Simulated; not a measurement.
Single-point calculation of La$_{2}$O$_{3}$

The run: single-point calculation of La$_{2}$O$_{3}$ (P-62m, 5 atoms in the cell). Method and program: DFT r2SCAN, scalar-relativistic, plane waves, PAW, no spin polarisation.

The structure derives from an entry of the Crystallography Open Database. It belongs to a series of runs on one base structure; here: bands on a fine mesh, Fermi surface. Figures and captions count atoms from 1; the log counts them from 0 in places.

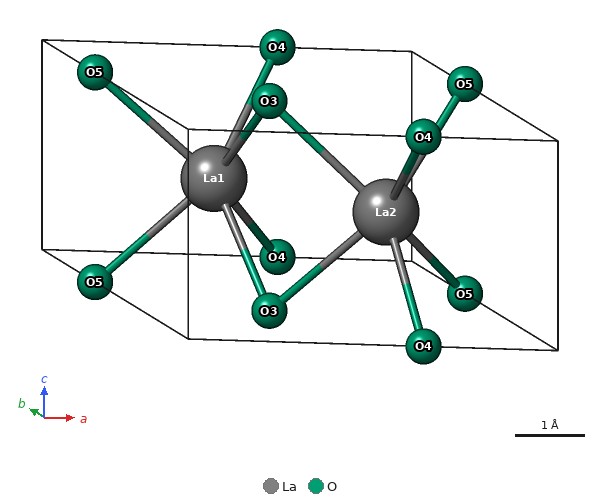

*The input geometry (ball-and-stick view of the cell of the calculation, seen slightly off an axis; atoms are numbered from 1 in the order of the input).*

Near neighbours in the crystal (not all of them lie inside the picture): La has 6 O at 2.36 Å; O has 4 La at 2.36 Å.

**Input file**
```yaml
crystal:
  lattice:
    - [5.4531306597, 0.0, 0.0]
    - [-2.7265653299, 4.7225496815, 0.0]
    - [0.0, 0.0, 3.1786632901]
  atoms:
    - { symbol: La, position: [0.3333333333, 0.6666666667, 0.4999878081] }
    - { symbol: La, position: [0.6666666667, 0.3333333333, 0.5000121919] }
    - { symbol: O, position: [0.3633632168, 0.3633632168, 0.0] }
    - { symbol: O, position: [0.6366367832, 0.0, 0.0] }
    - { symbol: O, position: [0.0, 0.6366367832, 0.0] }
basis:
  ecutwfc: 500
  ecutrho_ratio: 4
kpoints:
  mp_grid: { grid: [8, 8, 6] }
hamiltonian:
  xc: r2scan
scf:
  occupations: { method: gaussian, width: 0.05 }
output:
  forces: true
  stress: true
  eigenvalues: true
  eigenstates:
    nscf_kmesh: { grid: [10, 10, 14] }
    de_dk: true
    e_range: [-2.5, 4.449068026973]
  write_density: true
  write_potential: true
  elf: true
  volumetric_format: npy
```

Command:
```bash
dft run input.yaml --threads 8 --pin off --max-ram 15360MiB --backend cpu --events-out ev --progress --plain --runs-dir out
```

**What the program printed**
```
Engine: dft, x86_64-unknown-linux-gnu
Pseudopotentials: kind: paw
Pseudopotential: La, paw, valence charge 11, recommended cutoff 500 eV (meta_gga), La.paw
Pseudopotential: O, paw, valence charge 6, recommended cutoff 500 eV (meta_gga), O.paw
Functional definition: r2SCAN
  parameter k0 = 0.174
  parameter k1 = 0.065
  parameter a1 = 4.9479
  exchange = r2scan_x(k0 = k0, k1 = k1, a1 = a1)
  correlation = r2scan_c
Crystal: 5 atoms, lattice volume = 81.859 Å³
Basis set: ecut = 500 eV, 2051 PW (Γ), exchange–correlation on 160×160×96 points (64 copies of the dense FFT grid, shifted against one another)
Bands: 25, of which v1, the nominal top of the filled ones, is band 20 counted from 1 (19 counted from 0)
Symmetry: 6 space group operations
Space group: P321 (ITA 150), of the structure as read, at distance tolerance 4.3e-5 Å
k-points: 50 of 384 (time reversal used)
Non-local potential: La, projectors of the file, l = 0: 3, l = 1: 2, l = 2: 2, l = 3: 3
Non-local potential: O, projectors of the file, l = 0: 2, l = 1: 2, l = 2: 1
PAW form: soft (Blöchl's): semilocal exchange-correlation on the pseudo side does not see the compensation charge
PAW frozen core: La, regenerated for the run's functional (the file was generated under x = pbe(κ = 0.804, μ = 0.2195149727645171), c = pbe(β = 0.06672455060314922))
PAW frozen core: O, regenerated for the run's functional (the file was generated under x = pbe(κ = 0.804, μ = 0.2195149727645171), c = pbe(β = 0.06672455060314922))
PAW one-centre angular grid: La, 974 points (default); XC on 160 Gauss nodes
PAW one-centre angular grid: O, 302 points (default); XC on 160 Gauss nodes
Initial density: superposition of atomic densities (neutral atoms: chi_scale 0, normalization atom), corrected by the library's trained network
Initial wavefunctions: pseudopotential atomic-orbital guess
Functional: x = r2scan, c = r2scan; τ floored in thin density (d = 2e-4 eV/Å³)
SCF iter   1: F=—  HF=-14241.805210 eV  |F-HF|=—  |Δ(HF+E_count)|=         —  Δρ=1.73e-2  dr2=3.32e-1  dr2_τ=2.72e-1  ethr=1.77e-3  ⟨swp⟩=6.5  Hψ=6189  notcnv=0
preconditioner: auto → Resta (q_TF=auto, 2.421 Å⁻¹)  ε∞=4.3  [insulator: Δε(μ)=2.180 eV  Ē_g=13.659 eV  σ=0.050 eV  W_gap=1.00  n_scr=26 (ndim 8)  ℏωp=24.6 eV  f_vac=0.102  D(μ)=0.00/eV (n_scr^D=0)  ε∞_Penn≈4.3]
SCF iter   2: F=—  HF=-14241.995328 eV  |F-HF|=—  |Δ(HF+E_count)|=   1.90e-1  Δρ=7.67e-3  dr2=2.51e-2  dr2_τ=1.17e-2  ethr=8.30e-4  ⟨swp⟩=4.0  Hψ=2835  notcnv=0  defer=50
SCF iter   3: F=—  HF=-14241.993199 eV  |F-HF|=—  |Δ(HF+E_count)|=   2.13e-3  Δρ=3.20e-3  dr2=8.23e-3  dr2_τ=4.33e-4  ethr=6.29e-5  ⟨swp⟩=3.5  Hψ=2301  notcnv=0  defer=50
SCF iter   4: F=—  HF=-14241.992314 eV  |F-HF|=—  |Δ(HF+E_count)|=   8.86e-4  Δρ=7.70e-4  dr2=5.63e-4  dr2_τ=3.88e-5  ethr=2.06e-5  ⟨swp⟩=3.1  Hψ=2344  notcnv=0  defer=50
SCF iter   5: F=—  HF=-14241.992338 eV  |F-HF|=—  |Δ(HF+E_count)|=   2.39e-5  Δρ=3.08e-4  dr2=1.13e-4  dr2_τ=5.65e-6  ethr=1.41e-6  ⟨swp⟩=2.5  Hψ=2382  notcnv=0  defer=50
SCF iter   6: F=—  HF=-14241.992335 eV  |F-HF|=—  |Δ(HF+E_count)|=   3.31e-6  Δρ=1.10e-4  dr2=1.30e-5  dr2_τ=7.58e-7  ethr=2.83e-7  ⟨swp⟩=2.1  Hψ=1934  notcnv=0  defer=50
SCF iter   7: F=—  HF=-14241.992334 eV  |F-HF|=—  |Δ(HF+E_count)|=   6.54e-8  Δρ=3.55e-5  dr2=1.31e-6  dr2_τ=1.97e-8  ethr=3.24e-8  ⟨swp⟩=2.0  Hψ=1677  notcnv=0  defer=50
SCF iter   8: F=—  HF=-14241.992334 eV  |F-HF|=—  |Δ(HF+E_count)|=   6.46e-8  Δρ=6.69e-6  dr2=4.05e-8  dr2_τ=9.48e-10  ethr=3.28e-9  ⟨swp⟩=2.0  Hψ=1860  notcnv=0  defer=50
SCF iter   9: F=—  HF=-14241.992334 eV  |F-HF|=—  |Δ(HF+E_count)|=   2.50e-9  Δρ=4.88e-7  dr2=1.68e-10  dr2_τ=1.38e-11  ethr=1.01e-10  ⟨swp⟩=2.0  Hψ=2068  notcnv=0  defer=50
SCF iter  10: F=—  HF=-14241.992334 eV  |F-HF|=—  |Δ(HF+E_count)|=  9.46e-11  Δρ=1.21e-7  dr2=1.30e-11  dr2_τ=4.60e-13  ethr=1.00e-12  ⟨swp⟩=2.0  Hψ=1890  notcnv=0  defer=50
SCF iter  11: F=-14241.992334 eV  HF=-14241.992334 eV  |F-HF|=2.18e-11  |Δ(HF+E_count)|=  7.28e-12  Δρ=3.32e-8  dr2=7.49e-13  dr2_τ=8.99e-14  ethr=1.00e-12  ⟨swp⟩=15.3  Hψ=7448  notcnv=0
SCF 1 converged in 11 iterations: F = -14241.992334 eV  dr2 = 7.49e-13
  greatest PAW one-centre occupation: 0.967 electrons in one spin orbital (limit 2), on the La atom at site 1 (counted from 0), in its partial waves of l = 0
```

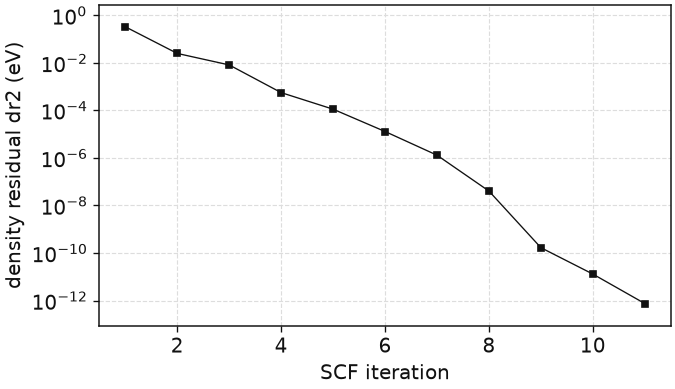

*Convergence of the self-consistent field: density residual dr2 against the SCF iteration.*

The residual falls at every step.

```
NSCF: frozen V_eff on 160 k-points
SCF converged after 11 iterations
Free energy (F): -14241.992334 eV
Harris-Foulkes:  -14241.992334 eV  (|F-HF|=2.18e-11)
Internal energy: -14241.992334 eV  (E = F + TS)
E sigma→0 (E₀):  -14241.992334 eV
Fermi energy:    11.045628 eV
--- Per-component energies (eV) ---
  E_band       = -51.530319
  E_kinetic    = 932.921762
  E_local      = -1900.220356  (includes V_loc(G=0)·N_el)
  E_nonlocal   = 333.944339
  E_hartree    = 716.746376
  E_xc         = -492.910278
  E_vxc        = -650.421510  (∫ρ·V_xc dr)
  E_paw        = -11357.665325  (= ΣΔE_a)
  E_vpaw       = -238.909562  (= ΣTr[D̂ρ^β])
  E_aug_tail   = 0.003145  (compensation charges beyond the density's cutoff)
  E_vtau       = 37.659129  (kinetic-family band-sum trace: ∫τ·v_τ [+ j·A + Jᵃ·Aᵃ] dr)
  E_ewald      = -2474.853200
  E_core_change = 0.041202  (= ΣΔE_core)
  E_smearing   = -0.000000  (= −TS)
  E_closure    = 0.000000  (closes the sum)
  Σ components = -14241.992334   (vs F -14241.992334, Δ=0.00e0)
--- Forces (eV/Å), atoms counted from 1 ---
  atom   1  La     0.00000000     0.00000000     0.00011905
  atom   2  La     0.00000000    -0.00000000    -0.00011905
  atom   3  O     -0.00518832    -0.00898644     0.00000000
  atom   4  O      0.01037664     0.00000000    -0.00000000
  atom   5  O     -0.00518832     0.00898644     0.00000000
  max |Σ_I F_I| component: 5.55e-17 eV/Å
--- Stress (GPa, compression-positive) ---
       21.927051      -0.000000       0.000000
       -0.000000      21.927051      -0.000000
        0.000000      -0.000000      22.041606
  P = ⅓ Tr σ = 21.9652 GPa (219.652 kbar)
--- Band table (eV; the first three rows and the last of 50) ---
  k-point 0: bands = ["-22.0924", "-21.2654", "-9.6216", "-9.6216", "-7.4329", "-5.0275", "-5.0275", "-4.1473", "-3.2362", "-2.6941", "-2.6941", "6.5136", "6.7951", "6.7951", "7.5121", "7.8373", "7.8373", "8.2445", "8.2445", "9.2161", "12.0202", "13.9184", "14.4601", "14.4601", "15.1902"]
  k-point 1: bands = ["-21.9619", "-21.1655", "-9.3443", "-9.3443", "-8.4139", "-4.9594", "-4.9593", "-4.1638", "-3.4982", "-3.2283", "-3.2281", "6.7478", "6.7479", "7.6493", "7.8091", "7.8091", "7.9371", "8.1184", "8.1185", "8.5369", "12.5531", "14.1347", "14.6537", "14.6537", "15.0173"]
  k-point 2: bands = ["-21.6803", "-20.9550", "-9.8612", "-8.5898", "-8.5898", "-5.6427", "-5.2722", "-5.2720", "-3.9523", "-3.9521", "-2.6634", "6.1436", "6.1437", "7.3453", "7.7423", "7.7424", "8.4074", "8.4075", "8.6957", "9.3993", "13.6235", "14.4962", "14.7041", "14.8980", "14.8980"]
  k-point 49: bands = ["-21.2463", "-21.1522", "-9.7415", "-9.4557", "-7.9963", "-6.2424", "-5.1952", "-4.8052", "-4.2419", "-3.7490", "-3.5814", "6.6622", "6.8413", "7.4436", "7.5680", "7.6278", "7.6426", "7.7579", "8.9061", "8.9526", "14.4262", "14.4718", "14.7373", "14.7428", "14.8021"]
--- Fermi surface from the table of eigenstates not read: on its mesh, or on one of the eight of every second point, the electrons fill whole bands (an insulator's do; a metal wants a denser output.eigenstates.nscf_kmesh) ---
```

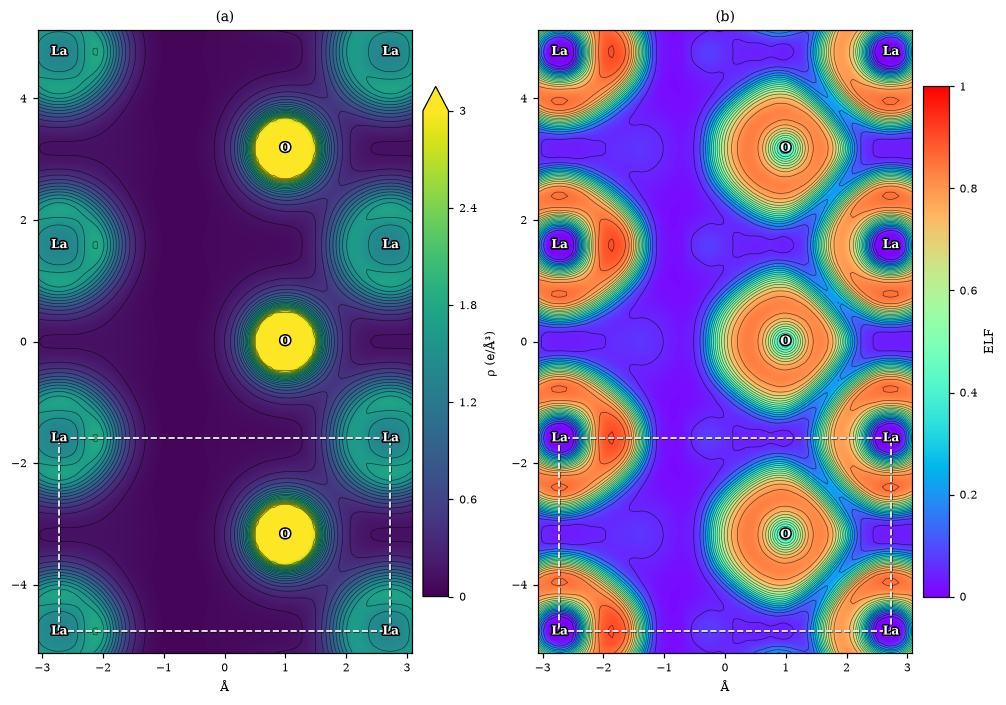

*(a) valence pseudo-density; (b) ELF on the (010) plane of the conventional cell.*

Atoms in the plane: La and O. La–O (2.36 Å): ρ is about 0.53 e/Å³ halfway; the ELF is about 0.25 at the midpoint. Away from the nuclei the density in this plane falls to 0.04 e/Å³ at its lowest. The strong features right at La lie inside the PAW spheres (semicore, d or f shells) and say nothing about bonding. The fields are those of the smooth PAW valence density.

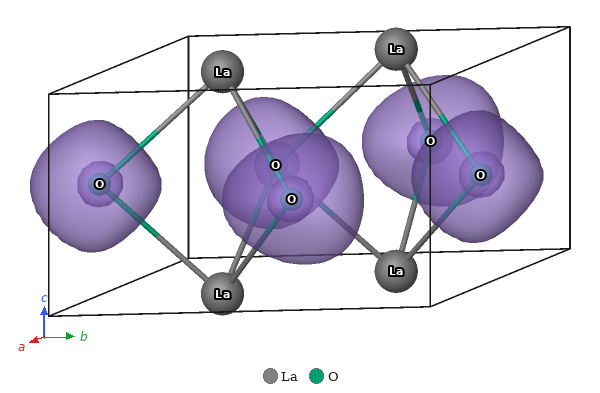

*Isosurface of the ELF at 0.65 (purple), seen slightly off an axis. Core shells and regions of very low density are left out. Sticks mark near contacts. The outline is the cell set on symmetry axes.*

Profiles from the grid: La–O (2.36 Å): the ELF is about 0.25 at the midpoint.

**Results in brief**

- outcome: converged
- space group (tolerance 0.01 Å): P-62m (189)
- electrons treated: 40
- free energy: −14241.9923 eV
- Fermi energy: 11.046 eV
- gap on the k-point mesh: 1.95 eV
- pressure: 21.97 GPa
- largest force (length of the vector): 0.010 eV/Å
- hardware: 8 threads of AMD EPYC (Zen 3), 189 GiB of memory available, shared host
- wall time: 17 s (CPU time 2 min)
- peak memory: 0.75 GiB

The cell is under a pressure of 22 GPa at this level, so it is not at its equilibrium volume.
